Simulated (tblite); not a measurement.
# C4H8OS (ethyl thioacetate): GFN1-xTB

What is the electronic atomisation energy of C4H8OS (ethyl thioacetate) at GFN1-xTB? 

The calculation is run with tblite 0.8.0.

20 further runs of the same task are left out: 20 set aside as unsound or not needed.

**The experiment to reproduce.**

From CRC Handbook of Chemistry and Physics, for the gas at 298.15 K: atomisation enthalpy 5365.79 kJ/mol.

How close the calculation comes is told below.

### 1 The molecule

C4H8OS: 14 atoms, total charge 0, spin state singlet. As SMILES, `CCSC(C)=O`. The coordinates come from a PBE0-D4/def2-TZVP relaxation. This is one conformer, not always the lowest.

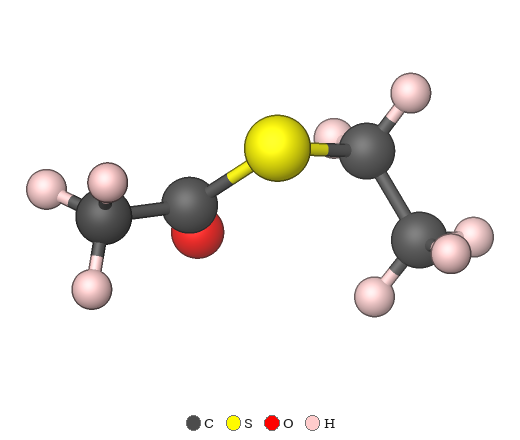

Viewed from a chosen angle; carbon dark grey, sulfur yellow, oxygen red, hydrogen pink.

### 2 Energy and gradient at GFN1-xTB

Input file start.xyz:

```xyz
14
ethyl thioacetate
C     -1.731090    -1.355780    -0.286560
C     -0.416140    -1.488180     0.454160
S      0.146810     0.056630     1.195280
C      0.929100     0.805240    -0.204820
C      1.484960     2.170660     0.087110
O      1.007220     0.274410    -1.281510
H     -1.633720    -0.656740    -1.117860
H     -2.524580    -1.001430     0.374100
H     -2.032230    -2.325260    -0.692790
H      0.381590    -1.819770    -0.212680
H     -0.488050    -2.195470     1.282920
H      1.391290     2.444090     1.137930
H      0.949830     2.899810    -0.525390
H      2.535020     2.191800    -0.209900
```

Input file job.py:

```python
import json
import numpy as np
from tblite.interface import Calculator
from tblite.interface import symbols_to_numbers

symbols = list(map(str, np.loadtxt("start.xyz", skiprows=2, usecols=0, dtype=str, ndmin=1)))
numbers = np.array(symbols_to_numbers(symbols))
positions = np.loadtxt("start.xyz", skiprows=2, usecols=(1, 2, 3), ndmin=2) / 0.5291772

xtb = Calculator("GFN1-xTB", numbers, positions, charge=0, uhf=0)
xtb.set("verbosity", 0)
xtb.set("accuracy", 0.1)
xtb.add("spin-polarization", 1.0)
res = xtb.singlepoint()

print(f"Total energy: {res.get('energy'):.8f} Eh")
eps = np.atleast_2d(res.get("orbital-energies")) * 27.211386
occ = np.atleast_2d(res.get("orbital-occupations"))
filled = occ.sum(axis=0) if eps.shape[0] == 1 else occ[0]
homo = np.nonzero(filled > 0.5)[0].max()
print("  MO   occupation   energy/eV")
for i in range(max(0, homo - 4), min(eps.shape[1], homo + 5)):
    print(f"{i + 1:4d} {filled[i]:10.4f} {eps[0, i]:12.4f}")
mu = res.get("dipole") * 2.541746
print(f"Dipole moment: {np.linalg.norm(mu):.4f} D, components " + " ".join(f"{c:.4f}" for c in mu))
q = res.get("charges")
g = res.get("gradient")
print("atom     charge      dE/dx        dE/dy        dE/dz   (Eh/bohr)")
for i, s in enumerate(symbols):
    print(f"{s:<2}{i + 1:<3} {q[i]:9.4f} {g[i, 0]:12.7f} {g[i, 1]:12.7f} {g[i, 2]:12.7f}")
print(f"gradient norm {np.linalg.norm(g):.6f} Eh/bohr")
out = {k: np.asarray(res.get(k)).tolist() for k in ("energy", "gradient", "charges", "dipole", "orbital-energies", "orbital-occupations")}
out.update(symbols=symbols, positions=(positions * 0.529177210903).tolist())
json.dump(out, open("results.json", "w"))
```

Launch:

```sh
$ python job.py
```

The program printed:

```text
Total energy: -21.17658692 Eh
  MO   occupation   energy/eV
  14     1.0000     -14.0275
  15     1.0000     -13.3387
  16     1.0000     -13.0394
  17     1.0000     -12.0331
  18     1.0000     -11.6971
  19     0.0000      -7.3977
  20     0.0000      -5.4237
  21     0.0000      -4.4311
  22     0.0000      -3.7240
Dipole moment: 2.4585 D, components -0.4629 0.7296 2.3016
atom     charge      dE/dx        dE/dy        dE/dz   (Eh/bohr)
C 1     -0.0870    0.0042318    0.0002776    0.0027972
C 2      0.0357   -0.0053277    0.0047920   -0.0004007
S 3     -0.1145   -0.0041472   -0.0122662    0.0037798
C 4      0.4296    0.0049078    0.0064539   -0.0046507
C 5     -0.1245   -0.0011172   -0.0031555   -0.0010778
O 6     -0.5029    0.0007114   -0.0005783   -0.0023058
H 7      0.0452   -0.0007041   -0.0002037   -0.0006691
H 8      0.0283   -0.0014644   -0.0001832   -0.0002263
H 9      0.0347   -0.0011313   -0.0006160   -0.0009756
H 10     0.0510    0.0017816    0.0027086    0.0024842
H 11     0.0310    0.0017148    0.0004732    0.0008382
H 12     0.0418   -0.0000278    0.0009860    0.0014642
H 13     0.0657   -0.0004750    0.0012098   -0.0006691
H 14     0.0659    0.0010473    0.0001018   -0.0003884
gradient norm 0.019951 Eh/bohr
```

It took 0.16 s on 1 thread of Arm Neoverse V1, shared host.

### 3 The C atom: the energy at GFN1-xTB

Input file job.py:

```python
"""GFN1-xTB single point"""
import json
import numpy as np
from tblite.interface import Calculator
from tblite.interface import symbols_to_numbers

geometry = """
C      0.000000     0.000000     0.000000
"""
lines = [l.split() for l in geometry.strip().splitlines()]
symbols = [l[0] for l in lines]
numbers = np.array(symbols_to_numbers(symbols))
positions = np.array([l[1:4] for l in lines], float) / 0.5291772

xtb = Calculator("GFN1-xTB", numbers, positions, charge=0, uhf=2)
xtb.set("accuracy", 0.1)
xtb.add("spin-polarization", 1.0)
result = xtb.singlepoint()

print(f"E(total): {result.get('energy') * 627.5095:.8f} kcal/mol")
eps = np.atleast_2d(result.get("orbital-energies")) * 27.211386
occ = np.atleast_2d(result.get("orbital-occupations"))
filled = occ.sum(axis=0) if eps.shape[0] == 1 else occ[0]
homo = np.nonzero(filled > 0.5)[0].max()
print("  MO   occupation   energy/eV")
for i in range(max(0, homo - 4), min(eps.shape[1], homo + 5)):
    print(f"{i + 1:4d} {filled[i]:10.4f} {eps[0, i]:12.4f}")
mu = result.get("dipole") * 2.541746
print(f"dipole: {np.linalg.norm(mu):.4f} D, components " + " ".join(f"{c:.4f}" for c in mu))
q = result.get("charges")
print("Charges:", " ".join(f"{s}{i + 1}={c:+.4f}" for i, (s, c) in enumerate(zip(symbols, q))))
out = {k: np.asarray(result.get(k)).tolist() for k in ("energy", "gradient", "charges", "dipole", "orbital-energies", "orbital-occupations")}
out.update(symbols=symbols, positions=(positions * 0.529177210903).tolist())
json.dump(out, open("results.json", "w"))
```

Run the same way, it converges to -1.78467 Eh (log not shown).

### 4 The H atom: the energy at GFN1-xTB

Input file geom.xyz:

```xyz
1

H      0.000000     0.000000     0.000000
```

Input file run.py:

```python
"""GFN1-xTB single point with ASE"""
import json
import numpy as np
from ase.io import read
from tblite.ase import TBLite
from ase.units import Hartree
from ase.units import Debye

atoms = read("geom.xyz")
start = atoms.get_positions()

atoms.calc = TBLite(
    method="GFN1-xTB",
    multiplicity=2,
    accuracy=0.1,
    spin_polarization=1.0,
    verbosity=0,
)
print(f"Potential energy: {atoms.get_potential_energy() / Hartree:.6f} Eh")
print(f"Dipole: {np.linalg.norm(atoms.get_dipole_moment()) / Debye:.4f} D")
print("Charges:", np.round(atoms.get_charges(), 4))
json.dump(dict(energy=atoms.get_potential_energy(), forces=atoms.get_forces().tolist(), dipole=atoms.get_dipole_moment().tolist(), charges=atoms.get_charges().tolist(),
               symbols=atoms.get_chemical_symbols(), start=start.tolist(), final=atoms.positions.tolist()), open("results.json", "w"))
```

Run the same way, it converges to -0.43724 Eh (log not shown).

### 5 The O atom: the energy at GFN1-xTB

Input file geom.xyz:

```xyz
1
start geometry
O      0.000000     0.000000     0.000000
```

Input file script.py:

```python
import json
import numpy as np
from tblite.interface import Calculator
from tblite.interface import symbols_to_numbers

symbols = list(map(str, np.loadtxt("geom.xyz", skiprows=2, usecols=0, dtype=str, ndmin=1)))
numbers = np.array(symbols_to_numbers(symbols))
positions = np.loadtxt("geom.xyz", skiprows=2, usecols=(1, 2, 3), ndmin=2) / 0.529177210903

calc = Calculator("GFN1-xTB", numbers, positions, charge=0, uhf=2)
calc.set("verbosity", 0)
calc.set("accuracy", 0.1)
calc.add("spin-polarization", 1.0)
sp = calc.singlepoint()

print(f"Total energy: {sp.get('energy') * 2625.4996:.8f} kJ/mol")
eps = np.atleast_2d(sp.get("orbital-energies")) * 27.211386
occ = np.atleast_2d(sp.get("orbital-occupations"))
filled = occ.sum(axis=0) if eps.shape[0] == 1 else occ[0]
homo = np.nonzero(filled > 0.5)[0].max()
print(f"HOMO {eps[0, homo]:.4f} eV")
if homo + 1 < eps.shape[1]:
    print(f"LUMO {eps[0, homo + 1]:.4f} eV, gap {eps[0, homo + 1] - eps[0, homo]:.4f} eV")
mu = sp.get("dipole") * 2.541746
print(f"Dipole moment: {np.linalg.norm(mu):.4f} D, components " + " ".join(f"{c:.4f}" for c in mu))
q = sp.get("charges")
print("Charges:", " ".join(f"{s}{i + 1}={c:+.4f}" for i, (s, c) in enumerate(zip(symbols, q))))
out = {k: np.asarray(sp.get(k)).tolist() for k in ("energy", "gradient", "charges", "dipole", "orbital-energies", "orbital-occupations")}
out.update(symbols=symbols, positions=(positions * 0.529177210903).tolist())
json.dump(out, open("results.json", "w"))
```

Launch:

```sh
$ python script.py
```

The program printed:

```text
Total energy: -11569.36427117 kJ/mol
HOMO -19.4022 eV
Dipole moment: 0.0000 D, components 0.0000 0.0000 0.0000
Charges: O1=+0.0000
```

It took 0.16 s on 1 thread of Arm Neoverse V1, shared host.

### 6 The S atom: the energy at GFN1-xTB

Input file xtb_job.py:

```python
import json
import numpy as np
from tblite.interface import Calculator

symbols = ["S"]
numbers = np.array([16])
positions = np.array([  # bohr
    [0.000000, 0.000000, 0.000000],
])

calc = Calculator("GFN1-xTB", numbers, positions, charge=0, uhf=2)
calc.set("verbosity", 0)
calc.set("accuracy", 0.1)
calc.add("spin-polarization", 1.0)
wfn = calc.singlepoint()

print(f"Energy: {wfn.get('energy'):.8f} Eh")
eps = np.atleast_2d(wfn.get("orbital-energies")) * 27.211386
occ = np.atleast_2d(wfn.get("orbital-occupations"))
filled = occ.sum(axis=0) if eps.shape[0] == 1 else occ[0]
homo = np.nonzero(filled > 0.5)[0].max()
print("  MO   occupation   energy/eV")
for i in range(max(0, homo - 4), min(eps.shape[1], homo + 5)):
    print(f"{i + 1:4d} {filled[i]:10.4f} {eps[0, i]:12.4f}")
mu = wfn.get("dipole") * 2.541746
print(f"|mu|: {np.linalg.norm(mu):.4f} D, components " + " ".join(f"{c:.4f}" for c in mu))
q = wfn.get("charges")
print("Charges:", " ".join(f"{s}{i + 1}={c:+.4f}" for i, (s, c) in enumerate(zip(symbols, q))))
out = {k: np.asarray(wfn.get(k)).tolist() for k in ("energy", "gradient", "charges", "dipole", "orbital-energies", "orbital-occupations")}
out.update(symbols=symbols, positions=(positions * 0.529177210903).tolist())
json.dump(out, open("results.json", "w"))
```

Launch:

```sh
$ python xtb_job.py
```

The program printed:

```text
Energy: -3.56510660 Eh
  MO   occupation   energy/eV
   1     1.0000     -24.7449
   2     1.0000     -12.9637
   3     1.0000     -12.9637
   4     1.0000     -12.9637
   5     0.0000      -2.3739
   6     0.0000      -2.3739
   7     0.0000      -2.3739
   8     0.0000      -2.3739
|mu|: 0.0000 D, components 0.0000 0.0000 0.0000
Charges: S1=-0.0000
```

It took 0.14 s on 1 thread of Arm Neoverse V1, shared host.

### 7 Outcome

Level: GFN1-xTB.

```
                                     quantity         value
                       molecule: total energy  -21.17659 Eh
                      molecule: dipole moment        2.46 D
                        molecule: HOMO energy     -11.70 eV
                        molecule: LUMO energy      -7.40 eV
                      molecule: HOMO–LUMO gap       4.30 eV
           molecule: largest force on an atom    0.694 eV/Å
                         C atom: total energy   -1.78467 Eh
                        C atom: dipole moment        0.00 D
C atom: HOMO energy (as the program lists it)     -11.29 eV
             C atom: largest force on an atom    0.000 eV/Å
                         H atom: total energy   -0.43724 Eh
                        H atom: dipole moment        0.00 D
             H atom: largest force on an atom    0.000 eV/Å
                         O atom: total energy   -4.40654 Eh
                        O atom: dipole moment        0.00 D
O atom: HOMO energy (as the program lists it)     -19.40 eV
             O atom: largest force on an atom    0.000 eV/Å
                         S atom: total energy   -3.56511 Eh
                        S atom: dipole moment        0.00 D
S atom: HOMO energy (as the program lists it)     -12.96 eV
S atom: LUMO energy (as the program lists it)      -2.37 eV
             S atom: largest force on an atom    0.000 eV/Å
                electronic atomisation energy     69.888 eV
```

What this shows: Taking the molecule apart into free atoms costs 69.89 eV (1612 kcal/mol), before zero-point energy and without spin-orbit coupling. The largest force (molecule) is 0.69 eV/Å: the shape isn't a stationary point for this species at this level. With the thermal term of GFN2-xTB and the atoms' spin-orbit lowering this is an atomisation enthalpy of 6510 kJ/mol at 298 K; the measured one is 5366 kJ/mol (CRC Handbook of Chemistry and Physics), an error of +1144 kJ/mol. Tight-binding and semi-empirical models aren't fitted to free atoms, so this value can be far from the true one. Mulliken charges (molecule) run from -0.50 on O6 to +0.43 on C4.
